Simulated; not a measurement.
Run report: PbO, Wannier-function calculation

The run: Wannier-function calculation of PbO (4 atoms in the cell). Method and program: maximally localised Wannier functions of PBE bands, plane waves, PAW, no spin polarisation.

The structure derives from an entry of the Crystallography Open Database. The geometry comes from this level: r2scan-rvv10. It belongs to a series of runs on one base structure; here: anion s p.

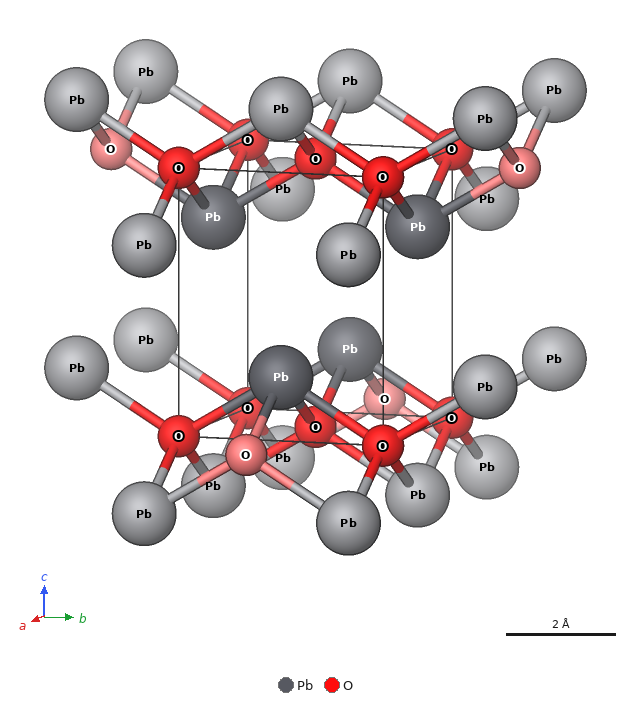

**Figure 1.** The input geometry (ball-and-stick view of the cell of the calculation, seen slightly off an axis; neighbours outside the cell are drawn fainter). An atom can appear more than once, as a periodic image.

Input file
```yaml
crystal:
  lattice:
    - [3.9804038992, 0.0, 0.0]
    - [0.0, 3.9804038992, 0.0]
    - [0.0, 0.0, 5.0009130541]
  atoms:
    - { symbol: Pb, position: [0.0, 0.5, 0.2366325577] }
    - { symbol: Pb, position: [0.5, 0.0, 0.7633674423] }
    - { symbol: O, position: [0.0, 0.0, 0.0] }
    - { symbol: O, position: [0.5, 0.5, 0.0] }
kpoints:
  mp_grid: { grid: [6, 6, 4] }
  band_path:
    path:
      - [[0.0, 0.0, 0.0], [-1.078848030136e-51, 0.5, 0.0], [0.5, 0.5, 0.0], [0.0, 0.0, 0.0], [0.0, 0.0, 0.5], [-1.078848030136e-51, 0.5, 0.5], [0.5, 0.5, 0.5], [0.0, 0.0, 0.5]]
      - [[-1.078848030136e-51, 0.5, 0.0], [-1.078848030136e-51, 0.5, 0.5]]
      - [[0.5, 0.5, 0.0], [0.5, 0.5, 0.5]]
    npoints: 10
hamiltonian:
  xc: pbe
scf:
  occupations: { method: fixed }
  n_extra_bands: 6
output:
  forces: false
  stress: false
  eigenvalues: true
  wannier:
    kmesh: [6, 6, 6]
    projections: [{ species: O, l: s, shell: 2 }, { species: O, l: p, shell: 2 }]
    minimise: true
    write_hr: true
    conv_tol: 1.0e-08
    max_iter: 3000
  write_density: true
  write_potential: true
  elf: true
  volumetric_format: npy
```

File wannier.win
```
! dft wannier90 interface
! projections by site (counted from 0) and shell: 2 2S, 3 2S, 2 2P, 3 2P
! states of the run's bands (counted from 1): 1-2, combinations of 13-20
! their least projectability: 0.5396
num_bands = 8
num_wann  = 8
num_iter  = 2000
conv_tol = 1e-8
conv_window = 5
guiding_centres = true
write_hr = true

begin unit_cell_cart
Ang
             3.9804038992                      0.0                      0.0
                      0.0             3.9804038992                      0.0
                      0.0                      0.0             5.0009130541
end unit_cell_cart

begin atoms_frac
Pb                       0.0                      0.5             0.2366325577
Pb                       0.5                      0.0             0.7633674423
O                        0.0                      0.0                      0.0
O                        0.5                      0.5                      0.0
end atoms_frac

mp_grid = 6 6 6
```

Run on 4 threads of Arm Neoverse V1, 24 GiB of memory available, shared host.

Run as:
```bash
dft run input.yaml --threads 4 --pin off --max-ram 3686MiB --backend cpu --events-out ev --progress --plain --runs-dir out
```

Log
```
scf.n_extra_bands = 6 over 20 filled bands (N_el = 40.0): the run solves 26 bands
Engine: dft, aarch64-unknown-linux-gnu
Pseudopotentials: kind: paw
Pseudopotential: Pb, paw, valence charge 14, recommended cutoff 420 eV (normal), Pb.paw
Pseudopotential: O, paw, valence charge 6, recommended cutoff 420 eV (normal), O.paw
Functional definition: PBE
  parameter kappa = 0.804
  parameter beta = 0.06672455060314922
  exchange = pbe_x(kappa = kappa, mu = beta*pi^2/3)
  correlation = pbe_c(beta = beta)
Crystal: 4 atoms, lattice volume = 79.233 Å³
Basis set: ecut = 420 eV, 1569 PW (Γ)
Bands: 26, of which v1, the nominal top of the filled ones, is band 20 counted from 1 (19 counted from 0)
Symmetry: 16 space group operations
Space group: P4/nmm (ITA 129), of the structure as read, at distance tolerance 4.3e-5 Å
k-points: 30 of 144
Non-local potential: Pb, projectors of the file, l = 0: 2, l = 1: 2, l = 2: 2, l = 3: 2
Non-local potential: O, projectors of the file, l = 0: 2, l = 1: 2, l = 2: 1
PAW form: soft (Blöchl's): semilocal exchange-correlation on the pseudo side does not see the compensation charge
PAW one-centre angular grid: Pb, 590 points (default); XC on 64 Gauss nodes
PAW one-centre angular grid: O, 110 points (default); XC on 64 Gauss nodes
Initial density: superposition of atomic densities (neutral atoms: chi_scale 0, normalization atom), corrected by the library's trained network
Initial wavefunctions: pseudopotential atomic-orbital guess
Functional: x = pbe(κ = 0.804, μ = 0.2195149727645171), c = pbe(β = 0.06672455060314922)
SCF iter   1: F=—  HF=-24947.050908 eV  |F-HF|=—  |Δ(HF+E_count)|=         —  Δρ=1.62e-3  dr2=1.63e-3  ethr=1.77e-3  ⟨swp⟩=5.1  Hψ=2886  notcnv=0  defer=113
preconditioner: auto → Resta (q_TF=auto, 2.435 Å⁻¹)  ε∞=3.6  [insulator: Δε(μ)=1.221 eV  Ē_g=16.376 eV  n_scr=18 (ndim 8)  ℏωp=26.4 eV  f_vac=0.035  ε∞_Penn≈3.6]
SCF iter   2: F=—  HF=-24947.052098 eV  |F-HF|=—  |Δ(HF+E_count)|=   1.19e-3  Δρ=7.69e-4  dr2=2.35e-4  ethr=4.07e-6  ⟨swp⟩=2.8  Hψ=1752  notcnv=0  defer=118
SCF iter   3: F=—  HF=-24947.052265 eV  |F-HF|=—  |Δ(HF+E_count)|=   1.67e-4  Δρ=2.90e-4  dr2=4.65e-5  ethr=5.87e-7  ⟨swp⟩=2.1  Hψ=1247  notcnv=0  defer=118
SCF iter   4: F=—  HF=-24947.052287 eV  |F-HF|=—  |Δ(HF+E_count)|=   2.21e-5  Δρ=1.18e-4  dr2=7.25e-6  ethr=1.16e-7  ⟨swp⟩=2.0  Hψ=956  notcnv=0  defer=115
SCF iter   5: F=—  HF=-24947.052290 eV  |F-HF|=—  |Δ(HF+E_count)|=   3.15e-6  Δρ=2.20e-5  dr2=4.55e-7  ethr=1.81e-8  ⟨swp⟩=2.0  Hψ=963  notcnv=0  defer=115
SCF iter   6: F=-24947.052290 eV  HF=-24947.052290 eV  |F-HF|=4.20e-8  |Δ(HF+E_count)|=   5.16e-7  Δρ=5.59e-6  dr2=3.60e-8  ethr=2.50e-10  ⟨swp⟩=9.5  Hψ=3517  notcnv=0
SCF 1 converged in 6 iterations: F = -24947.052290 eV  dr2 = 3.60e-8
  greatest PAW one-centre occupation: 0.983 electrons in one spin orbital (limit 2), on the Pb atom at site 1 (counted from 0), in its partial waves of l = 2
NSCF: frozen V_eff on 93 k-points
NSCF: frozen V_eff on 44 k-points
the Wannier pass solved 44 of the 216 points of its mesh, and has the states at the others by symmetry: states obtained by the crystal's operations at points that were solved too leave a residual of 2.32e-13 eV (read by the count's bands and the next), within 6.67e-6 eV
SCF converged after 6 iterations
Free energy (F): -24947.052290 eV
Harris-Foulkes:  -24947.052290 eV  (|F-HF|=4.20e-8)
Internal energy: -24947.052290 eV  (E = F + TS)
E sigma→0 (E₀):  -24947.052290 eV
Fermi energy:    8.584636 eV
--- Per-component energies (eV) ---
  E_band       = -101.802112
  E_kinetic    = 928.938585
  E_local      = -3109.891523  (includes V_loc(G=0)·N_el)
  E_nonlocal   = 798.458077
  E_hartree    = 1238.676341
  E_xc         = -588.864842
  E_vxc        = -452.979662  (∫ρ·V_xc dr)
  E_paw        = -21129.308004  (= ΣΔE_a)
  E_vpaw       = -743.677286  (= ΣTr[D̂ρ^β])
  E_aug_tail   = 0.004816  (compensation charges beyond the density's cutoff)
  E_ewald      = -3085.065741
  E_smearing   = -0.000000  (= −TS)
  E_closure    = -0.000000  (closes the sum)
  Σ components = -24947.052290   (vs F -24947.052290, Δ=0.00e0)
--- Band table (eV; the first three rows and the last of 30) ---
  k-point 0: bands = ["-9.8229", "-9.2937", "-7.4411", "-7.4411", "-7.3777", "-7.3624", "-7.2842", "-7.2096", "-7.2096", "-7.2061", "-7.1821", "-5.8385", "1.4290", "1.9139", "4.2998", "4.2998", "6.8755", "6.9064", "6.9064", "8.5846", "10.9939", "14.1162", "14.2343", "14.2343", "15.2483", "15.2483"]
  k-point 1: bands = ["-9.8107", "-9.2856", "-7.4176", "-7.4176", "-7.3793", "-7.3549", "-7.2719", "-7.2378", "-7.2378", "-7.2145", "-7.1947", "-5.8311", "0.4212", "3.2922", "4.3788", "4.3788", "6.8547", "6.8941", "6.8941", "8.2415", "10.6563", "13.1698", "13.1698", "13.5812", "16.3802", "16.5307"]
  k-point 2: bands = ["-9.7984", "-9.2775", "-7.3962", "-7.3828", "-7.3828", "-7.3272", "-7.2772", "-7.2772", "-7.2527", "-7.2274", "-7.2139", "-5.8239", "-0.0306", "4.2652", "4.4620", "4.4620", "6.8345", "6.8789", "6.8789", "7.6520", "10.5788", "12.6062", "12.6062", "12.8392", "17.3335", "17.3335"]
  k-point 29: bands = ["-9.4513", "-9.4513", "-7.3103", "-7.3103", "-7.2719", "-7.2719", "-7.2497", "-7.2497", "-7.2297", "-7.2297", "-6.3470", "-6.3470", "0.4302", "0.4302", "4.6997", "4.6997", "6.3517", "6.3517", "7.5314", "7.5314", "12.0601", "12.0601", "13.3706", "13.3706", "14.3565", "14.3565"]
Wannier search: line search 1 of at most 3000: gauge-dependent spread (as the search counts it) 1.2536083 Å², largest recent change 1.2e-1 Å² and fall left 3.8e-5 Å² against conv_tol 1.0e-8 Å², 0 stops escaped
```

File rho_z.tsv
```
# z_ang	rho[e/angstrom^3]
# format = dft-planar-average/11
# lattice	3.980403899	0.000000000	0.000000000
# lattice	0.000000000	3.980403899	0.000000000
# lattice	0.000000000	0.000000000	5.000913054
# sites	4
# site	82	0.000000000	1.990201950	1.183378847
# site	82	1.990201950	0.000000000	3.817534207
# site	8	0.000000000	0.000000000	0.000000000
# site	8	1.990201950	1.990201950	0.000000000
0.000000	9.495015e-1
0.138914	9.011557e-1
0.277829	7.763427e-1
0.416743	6.354158e-1
0.555657	5.503546e-1
0.694571	5.491090e-1
0.833486	6.074297e-1
0.972400	6.835573e-1
1.111314	7.329540e-1
1.250228	7.214124e-1
1.389143	6.446664e-1
1.528057	5.264048e-1
1.666971	3.988523e-1
1.805885	2.864106e-1
1.944800	2.016364e-1
2.083714	1.457107e-1
2.222628	1.122087e-1
2.361542	9.441142e-2
2.500457	8.878421e-2
2.639371	9.441142e-2
2.778285	1.122087e-1
2.917199	1.457107e-1
3.056114	2.016364e-1
3.195028	2.864106e-1
3.333942	3.988523e-1
3.472856	5.264048e-1
3.611771	6.446664e-1
3.750685	7.214124e-1
3.889599	7.329540e-1
4.028513	6.835573e-1
4.167428	6.074297e-1
4.306342	5.491090e-1
4.445256	5.503546e-1
4.584170	6.354158e-1
4.723085	7.763427e-1
4.861999	9.011557e-1
```

File v_z.tsv
```
# z_ang	v_es[eV]	v_tot[eV]
# format = dft-planar-average/11
# xc	pbe
# density_cutoff_ev	1680
# datasets	Pb=:simpson_from_first_knot:soft	O=:simpson_from_first_knot:soft
# lattice	3.980403899	0.000000000	0.000000000
# lattice	0.000000000	3.980403899	0.000000000
# lattice	0.000000000	0.000000000	5.000913054
# sites	4
# site	82	0.000000000	1.990201950	1.183378847
# site	82	1.990201950	0.000000000	3.817534207
# site	8	0.000000000	0.000000000	0.000000000
# site	8	1.990201950	1.990201950	0.000000000
0.000000	2.340702e0	-1.007826e1
0.138914	2.530902e0	-9.821363e0
0.277829	2.837715e0	-9.317035e0
0.416743	3.032212e0	-8.806648e0
0.555657	3.401988e0	-8.066669e0
0.694571	3.682207e0	-7.439798e0
0.833486	3.319421e0	-7.523680e0
0.972400	2.955414e0	-7.644426e0
1.111314	2.772016e0	-7.566889e0
1.250228	2.705354e0	-7.345459e0
1.389143	2.818084e0	-6.883292e0
1.528057	3.205490e0	-6.071913e0
1.666971	4.002251e0	-4.785491e0
1.805885	5.279623e0	-2.995135e0
1.944800	6.942393e0	-8.694589e-1
2.083714	8.612507e0	1.173422e0
2.222628	9.791871e0	2.629076e0
2.361542	1.032090e1	3.325478e0
2.500457	1.045333e1	3.509752e0
2.639371	1.032090e1	3.325478e0
2.778285	9.791871e0	2.629076e0
2.917199	8.612507e0	1.173422e0
3.056114	6.942393e0	-8.694589e-1
3.195028	5.279623e0	-2.995135e0
3.333942	4.002251e0	-4.785491e0
3.472856	3.205490e0	-6.071913e0
3.611771	2.818084e0	-6.883292e0
3.750685	2.705354e0	-7.345459e0
3.889599	2.772016e0	-7.566889e0
4.028513	2.955414e0	-7.644426e0
4.167428	3.319421e0	-7.523680e0
4.306342	3.682207e0	-7.439798e0
4.445256	3.401988e0	-8.066669e0
4.584170	3.032212e0	-8.806648e0
4.723085	2.837715e0	-9.317035e0
4.861999	2.530902e0	-9.821363e0
```

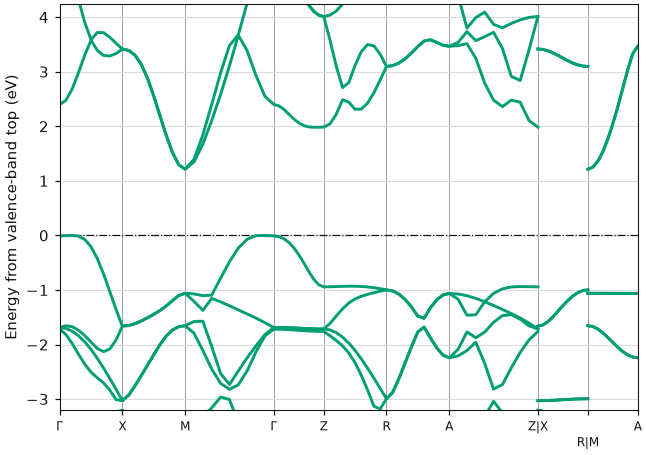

**Figure 2.** Band structure along Γ–X–M–Γ–Z–R–A–Z|X–R|M–A, with energies from the valence-band top. There is a gap of 1.21 eV on this path, indirect, from between Γ and X to M.

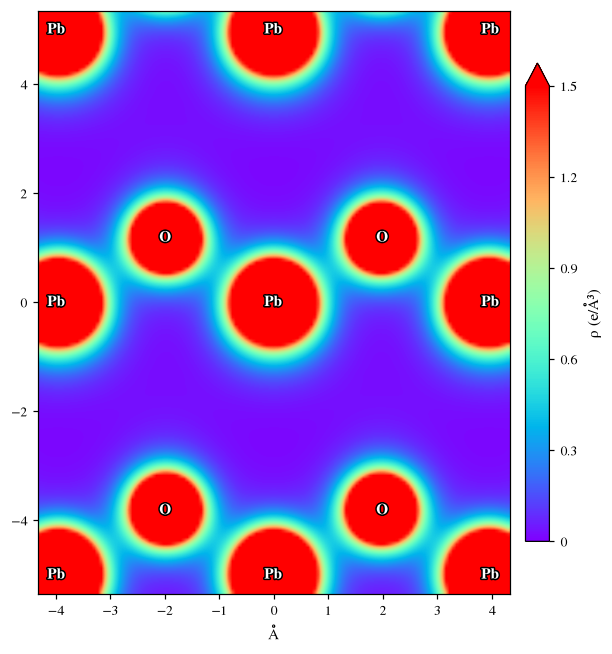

**Figure 3.** Valence charge density (pseudo) on the (010) plane of the conventional cell. Pb–O (2.32 Å): the density is about 0.46 e/Å³ at the midpoint. Away from the nuclei the density in this plane falls to 0.01 e/Å³ at its lowest. The fields are those of the smooth PAW valence density.

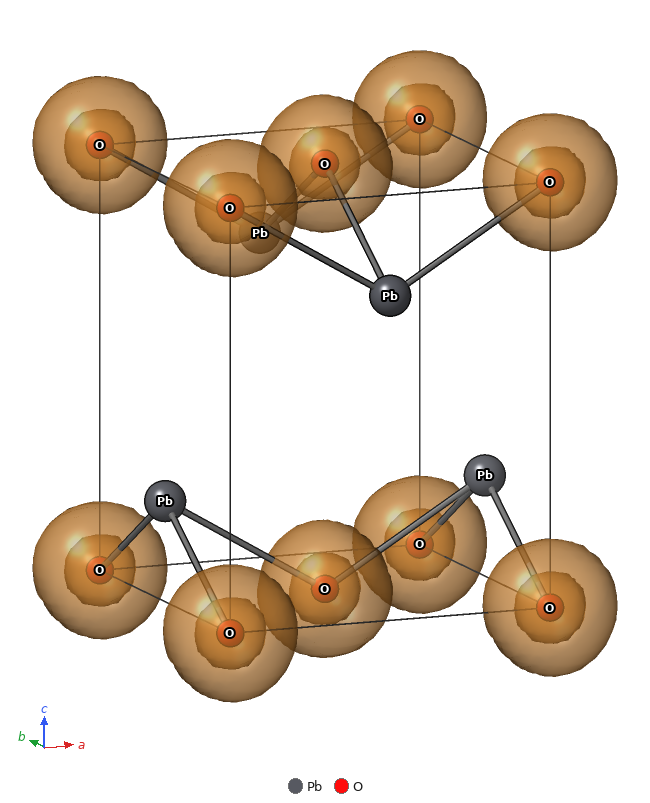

**Figure 4.** Isosurface of the ELF at 0.75 (orange), seen slightly off an axis. Only the valence region is drawn (cores and ρ < 0.01 e/Å³ removed). Sticks mark near contacts. The outline is the cell set on symmetry axes. Along the contacts the grid gives the following. Pb–O (2.32 Å): the ELF peaks at about 0.85 in the valence shell of O, 0.6 Å from its nucleus, and drops to about 0.20 between the two atoms.

Results in brief

```csv
quantity,value
outcome,converged
space group (tolerance 0.01 Å),P4/nmm (129)
electrons treated,40
free energy,−24947.0523 eV
total spread of the Wannier functions,14.226 Å²
Fermi energy,8.585 eV
gap on the k-point mesh,1.22 eV
wall time,4.7 s (CPU time 17 s)
peak memory,0.42 GiB
```

Notes

Spin–orbit coupling is left out, which matters for Pb.
